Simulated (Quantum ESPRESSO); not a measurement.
# The Cl K edge of InCl

InCl in the orthorhombic space group Cmc2₁; a = 4.411 Å, b = 12.440 Å and c = 4.544 Å. The absorbing Cl atom has five In at 2.87 to 3.26 Å as nearest neighbours. Quantum ESPRESSO's XSpectra gave the spectrum, with LDA and dipole transitions into the empty bands. One of the 8 atoms of the repeated cell carries a full core hole. Each line is drawn as a Lorentzian of 0.4 eV half width that widens to 1.75 eV at 25 eV.

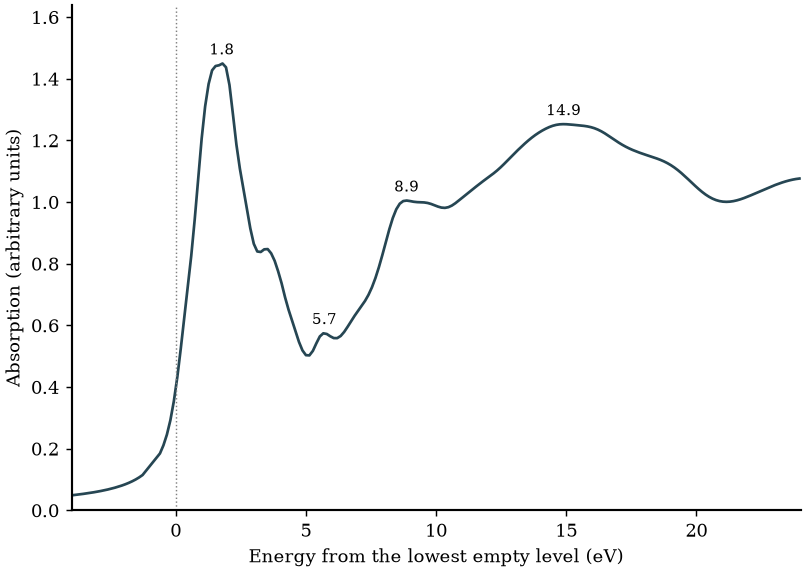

The curve maps the empty p states around the Cl atom, as the electron comes from a 1s level. The strongest maximum lies 1.8 eV above the lowest empty level; further maxima stand at 5.7 eV, 8.9 eV and 14.9 eV (40 %, 69 % and 86 % of its height). Half of the greatest height is reached at 0.5 eV. The holes repeat every 6.3 Å, close enough that they may still act on each other. The run says nothing on whether this crystal structure is the stable one.

Unless a measurement is named, the values are calculated.

Wall times of the underlying runs (LDA, InCl, cutoff 51 Ry), all on 4 MPI ranks of Arm Neoverse V1, shared host:

| program | run | atoms | k-mesh | core hole | wall time |
| --- | --- | --- | --- | --- | --- |
| Quantum ESPRESSO's pw.x | SCF | 4 | 7×7×6 | – | 58 s |
| Quantum ESPRESSO's pw.x | SCF | 8 | 3×3×3 | FCH | 40 s |
| Quantum ESPRESSO's xspectra.x | absorption spectrum | 8 | 4×4×4 | FCH | 3.4 min |

Each time is that of one step. Some steps read the files of earlier runs, which need not all be listed here.

[This study's Quantum ESPRESSO runs used version 7.5.]
